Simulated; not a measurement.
# The crystal structure of AlHO₂

Bohmite (AlHO₂), orthorhombic, space group Cmc2₁ (No. 36), a = 2.853 Å, b = 11.716 Å and c = 3.706 Å. The picture shows the structure after relaxing cell and atoms with PBEsol with D3(BJ) dispersion.

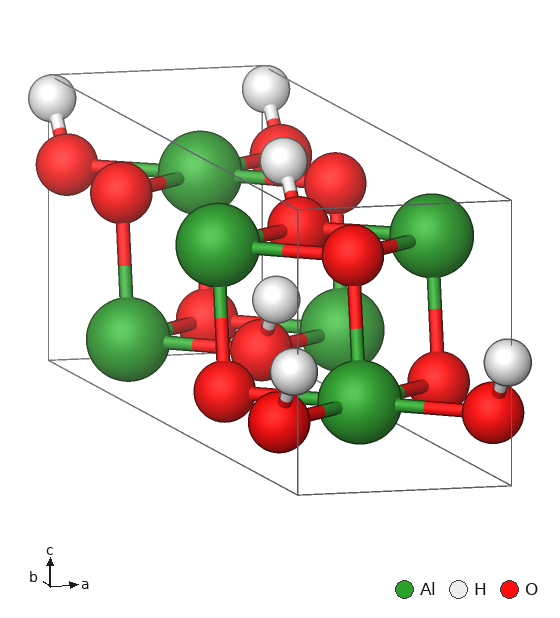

An atom on a face belongs half to this cell, one on an edge a quarter and one at a corner an eighth, since the neighbouring cells share it. That gives:

```
element      place  drawn  share of each  atoms
     Al  on a face      4            1/2      2
     Al     inside      2              1      2
      H  on a face      4            1/2      2
      H     inside      2              1      2
      O  on a face      8            1/2      4
      O     inside      4              1      4
```

So the cell holds 4 Al, 4 H and 8 O, which is four formula units of AlHO₂.

Its volume is 123.86 Å³ and the atoms in it weigh 239.95 u, so the density is 239.95 × 1.6605 / 123.86 = 3.22 g/cm³.

The run (cell relaxation, PBEsol+D3(BJ), AlHO2, 8 atoms, k-mesh 8×8×6, cutoff 420 eV) took 37 s on 8 threads of Arm Neoverse V1, shared host.
